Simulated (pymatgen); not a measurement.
# Al₂O₃ seen with X-rays and with neutrons

Al₂O₃, trigonal, space group P3̄1c (No. 163); a = 4.793 Å and c = 8.967 Å (computed by DFT). The two patterns below are simulations from the same structure, for Cu Kα radiation (1.5418 Å) and neutrons of 2.52 Å (without magnetic scattering). The axis d doesn’t depend on the wavelength, so lines of the same planes stand at the same place.

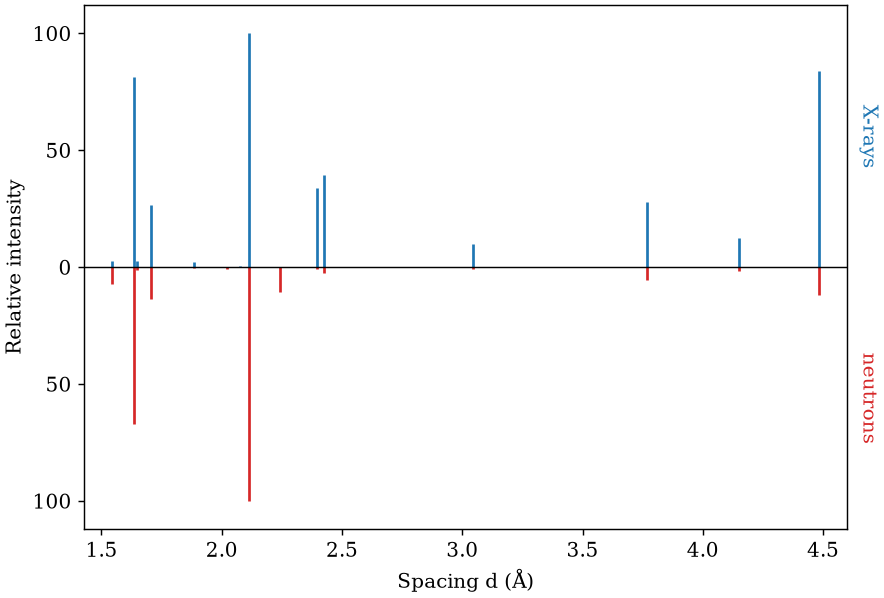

(112), at d = 2.114 Å, is the strongest line with both in the range shown. (002) goes from 84 % with X-rays to 12 % with neutrons. X-rays scatter from electrons, so Al with 13 of them outweighs O with 8, and the atoms' scattering falls off towards small d. Neutrons scatter from nuclei, without such a fall-off, and with scattering lengths that have nothing to do with the number of electrons: 3.4 fm for Al and 5.8 fm for O. The X-ray pattern was computed with B factors of 1.0 to 1.3 Å², the neutron pattern with B factors of 1.1 to 1.3 Å². Both patterns are scaled to their strongest line in the range shown; lines under about 0.5 % are missing. This is not the usual form of Al₂O₃, which has the space group R3̄c.

Run times and hardware (pymatgen, Al2O3), all on 1 thread of AMD EPYC 7R43 (Zen 3), shared host:

| run | wall time |
| --- | --- |
| X-ray powder pattern | 2 s |
| neutron powder pattern | 2.3 s |
